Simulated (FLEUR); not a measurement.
**A series of single points on ZrB₂**

System: ZrB₂ (P6/mmm, 3 atoms in the cell).
Method: Kohn-Sham DFT of a periodic cell, PBE, all-electron, no spin polarisation (FLEUR MaX-R8.1 (later development tree)).

The 7 runs differ only in the geometry, by an even scaling of the cell at fixed fractional positions. The structure derives from an entry of the Crystallography Open Database.

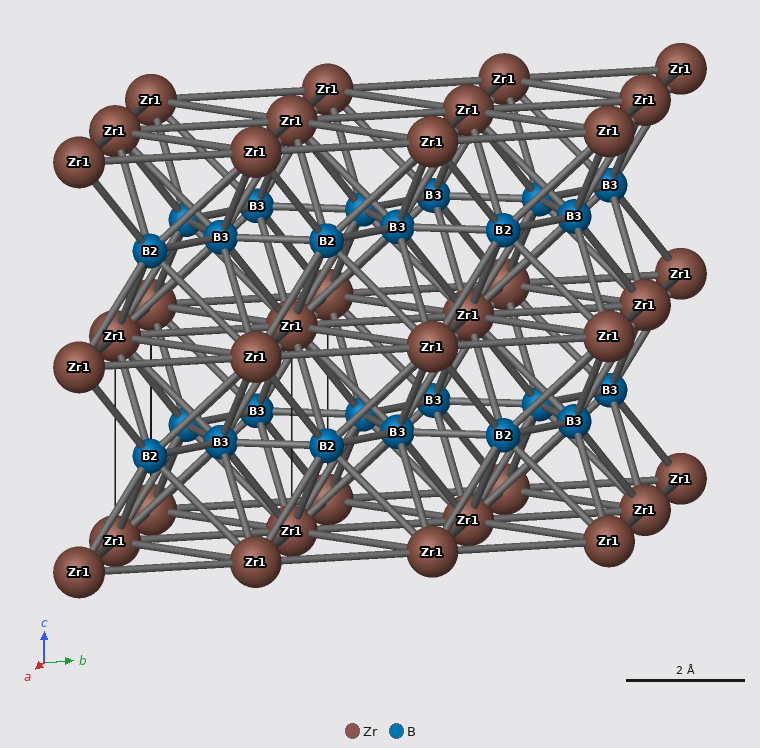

Figure 1. The structure of run 4 (ball-and-stick view of the cell of the calculation, repeated 2 × 3 × 2, seen slightly off an axis; atoms are numbered from 1 in the order of the input).

### Input of run 4
```
<?xml version="1.0" encoding="UTF-8" standalone="no"?>
<fleurInput fleurInputVersion="0.39">
   <comment>
      ZrB2                                                                                                
   </comment>
   <calculationSetup>
      <cutoffs Kmax="4.65" Gmax="14.4" GmaxXC="14.4" numbands="0"/>
      <scfLoop itmax="60" minDistance="0.00001" maxIterBroyd="15" imix="Anderson" alpha="0.05" precondParam="0.0" spinf="2.0" sdNocoIR="T"/>
      <coreElectrons ctail="T" frcor="F" kcrel="0" coretail_lmax="0"/>
      <xcFunctional name="pbe" relativisticCorrections="F"/>
      <magnetism jspins="1"/>
      <soc l_soc="F" theta="0.0" phi="0.0" spav="F"/>
      <expertModes spex="0" secvar="F"/>
      <geometryOptimization l_f="T" forcealpha="1.0" forcemix="BFGS" epsdisp="0.0005" epsforce="0.0002"/>
      <ldaU l_linMix="F" mixParam="0.05" spinf="1.0"/>
   </calculationSetup>
   <cell>
      <bzIntegration valenceElectrons="18.0" mode="hist" fermiSmearingEnergy="0.00183747">
         <kPointListSelection listName="default-1"/>
         <!-- k-points included here -->
         <xi:include xmlns:xi="http://www.w3.org/2001/XInclude" href="kpts.xml"> </xi:include>
      </bzIntegration>
      <!-- symmetry operations included here -->
      <xi:include xmlns:xi="http://www.w3.org/2001/XInclude" href="sym.xml"> </xi:include>
      <bulkLattice scale="1.0">
         <bravaisMatrix>
            <row-1>    5.9904318149819993     0.0000000000000000     0.0000000000000000</row-1>
            <row-2>   -2.9952159074909996     5.1878661314192263     0.0000000000000000</row-2>
            <row-3>    0.0000000000000000     0.0000000000000000     6.6764023982117990</row-3>
         </bravaisMatrix>
      </bulkLattice>
   </cell>
   <atomSpecies>
      <species name="Zirconium (Zr)" element="Zr" atomicNumber="40">
         <mtSphere radius="2.66" gridPoints="879" logIncrement="0.015"/>
         <atomicCutoffs lmax="11" lnonsphr="8"/>
         <electronConfig flipSpins="F">
            <coreConfig>(1s1/2) (2s1/2) (2p1/2) (2p3/2) (3s1/2) (3p1/2) (3p3/2) (3d3/2) (3d5/2)</coreConfig>
            <valenceConfig>(4s1/2) (4p1/2) (4p3/2) (5s1/2) (4d3/2) (4d5/2)</valenceConfig>
            <stateOccupation state="(4d3/2)" spinUp="0.400000" spinDown="0.400000"/>
            <stateOccupation state="(4d5/2)" spinUp="0.600000" spinDown="0.600000"/>
         </electronConfig>
         <energyParameters s="5" p="5" d="4" f="4"/>
         <lo type="SCLO" l="0" n="4" eDeriv="0"/>
         <lo type="SCLO" l="1" n="4" eDeriv="0"/>
         <lo type="SCLO" l="1" n="4" eDeriv="1"/>
         <lo type="SCLO" l="2" n="4" eDeriv="2"/>
         <lo type="SCLO" l="3" n="4" eDeriv="2"/>
      </species>
      <species name="Boron (B)" element="B" atomicNumber="5">
         <mtSphere radius="1.55" gridPoints="529" logIncrement="0.019"/>
         <atomicCutoffs lmax="8" lnonsphr="6"/>
         <electronConfig flipSpins="F">
            <coreConfig>(1s1/2)</coreConfig>
            <valenceConfig>(2s1/2) (2p1/2) (2p3/2)</valenceConfig>
            <stateOccupation state="(2p1/2)" spinUp="0.166667" spinDown="0.166667"/>
            <stateOccupation state="(2p3/2)" spinUp="0.333333" spinDown="0.333333"/>
         </electronConfig>
         <energyParameters s="2" p="2" d="3" f="4"/>
         <lo type="SCLO" l="0" n="2" eDeriv="2"/>
         <lo type="SCLO" l="1" n="2" eDeriv="2"/>
         <lo type="SCLO" l="2" n="3" eDeriv="2"/>
      </species>
   </atomSpecies>
   <atomGroups>
      <atomGroup species="Zirconium (Zr)">
         <relPos label="                   1">.0000000000 .0000000000 .0000000000</relPos>
         <force calculate="T" relaxXYZ="TTT"/>
      </atomGroup>
      <atomGroup species="Boron (B)">
         <relPos label="                   2">-1.000/3.000 1.000/3.000 1.000/2.000</relPos>
         <relPos label="                   3">1.000/3.000 -1.000/3.000 1.000/2.000</relPos>
         <force calculate="T" relaxXYZ="TTT"/>
      </atomGroup>
   </atomGroups>
   <output dos="F" band="F" slice="F">
      <checks vchk="F" cdinf="F"/>
      <bandDOS minEnergy="-.5*Htr" maxEnergy="0.5*Htr" sigma="0.015" storeEVData="T"/>
      <vacuumDOS vacdos="F" integ="F" star="F" nstars="0" locx1="0.0" locy1="0.0" locx2="0.0" locy2="0.0" nstm="0" tworkf="0.0"/>
      <unfoldingBand unfoldBand="F" supercellX="1" supercellY="1" supercellZ="1"/>
      <plotting iplot="0" polar="F">
         <plot TwoD="T" vec1="  1.0  0.0  0.0" vec2="  0.0  1.0  0.0" vec3="  0.0  0.0  1.0" zero="  0.0  0.0  0.0" file="plot"/>
      </plotting>
      <chargeDensitySlicing numkpt="0" minEigenval="0.0" maxEigenval="0.0" nnne="0" pallst="F"/>
      <specialOutput eonly="F"/>
      <moessbauerParams electricFieldGradient="T" isomerShift="T" coreHyperfine="T" valenceHyperfine="T"/>
      <magneticCircularDichroism mcd="F" energyLo="-10.0" energyUp="0.0"/>
   </output>
  <!-- We include the file relax.xml here to enable relaxations (see documentation) -->
  <xi:include xmlns:xi="http://www.w3.org/2001/XInclude" href="relax.xml"> <xi:fallback/> </xi:include>
</fleurInput>
```

Command:
```bash
inpgen -f crystal.txt -profile fastHighL; fleur_MPI
```

Run 5 has the same physical settings and fractional positions; its lattice vectors (Å) are:
```
   3.190994    0.000000    0.000000
  -1.595497    2.763482    0.000000
   0.000000    0.000000    3.556398
```

### Results, with one run withheld

```tsv
run	volume per atom (Å³)	free energy per atom, from the lowest run given (meV)
1	9.634	34.19
2	9.839	15.47
3	10.044	4.32
4	10.249	0.00
5	10.454	?
6	10.659	9.44
7	10.864	22.06
```

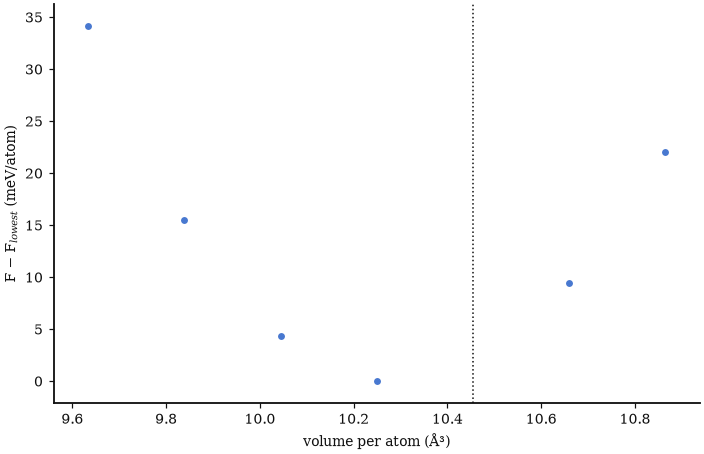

Figure 2. Free energy per atom of the runs given; the dotted line marks run 5.

What should run 5 give?

A cubic polynomial in V^(−2/3) (the Birch–Murnaghan form), fitted to the 6 runs given, misses them by at most 0.01 meV per atom. With x = V^(−2/3) − 0.21262 Å⁻², it reads F = 0.45172 + 914.57 x + 3.8578e+05 x² − 60976 x³ (meV per atom). At run 5 it gives 1.91 meV per atom, and the run itself gives 1.90. The fit has its minimum at 10.286 Å³ per atom, where V d²F/dV² gives 239 GPa. Cell shape and fractional positions are held, so this is the stiffness under even scaling; the relaxed bulk modulus wasn't computed.

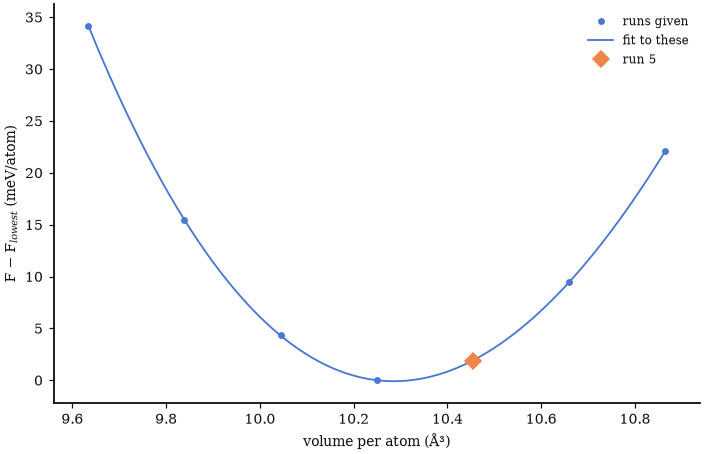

Figure 3. The fit and the withheld run.

### End of the output (run 5)
```
[...]

 Iteration:     8   Distance:       0.01912568 me/bohr^3
Nuclear radius smaller than smallest radial mesh point for atom type 2 -- skipping its core isomer shift
Nuclear radius smaller than smallest radial mesh point for atom type 2 -- skipping its isomer shift

 Iteration:     9   Distance:       0.01816083 me/bohr^3
Nuclear radius smaller than smallest radial mesh point for atom type 2 -- skipping its core isomer shift
Nuclear radius smaller than smallest radial mesh point for atom type 2 -- skipping its isomer shift

 Iteration:    10   Distance:       0.00184671 me/bohr^3
Nuclear radius smaller than smallest radial mesh point for atom type 2 -- skipping its core isomer shift
Nuclear radius smaller than smallest radial mesh point for atom type 2 -- skipping its isomer shift

 Iteration:    11   Distance:       0.00096993 me/bohr^3
Nuclear radius smaller than smallest radial mesh point for atom type 2 -- skipping its core isomer shift
Nuclear radius smaller than smallest radial mesh point for atom type 2 -- skipping its isomer shift

 Iteration:    12   Distance:       0.00035568 me/bohr^3
Nuclear radius smaller than smallest radial mesh point for atom type 2 -- skipping its core isomer shift
Nuclear radius smaller than smallest radial mesh point for atom type 2 -- skipping its isomer shift

 Iteration:    13   Distance:       0.00003117 me/bohr^3
Nuclear radius smaller than smallest radial mesh point for atom type 2 -- skipping its core isomer shift
Nuclear radius smaller than smallest radial mesh point for atom type 2 -- skipping its isomer shift

 Iteration:    14   Distance:       0.00002451 me/bohr^3
Nuclear radius smaller than smallest radial mesh point for atom type 2 -- skipping its core isomer shift
Nuclear radius smaller than smallest radial mesh point for atom type 2 -- skipping its isomer shift

 Iteration:    15   Distance:       0.00000440 me/bohr^3

 ********************************************************************
 Run finished successfully
 Stop message:
   all done
 ********************************************************************
```

Wall time of the runs with 3 atoms in the input: PBE equation of state (6 runs), 54 to 63 s each; PBE single point, 96 s. They ran on one thread of Arm Neoverse V1. Each time covers all that its run computed. The hosts were shared with other jobs, which can slow a run.
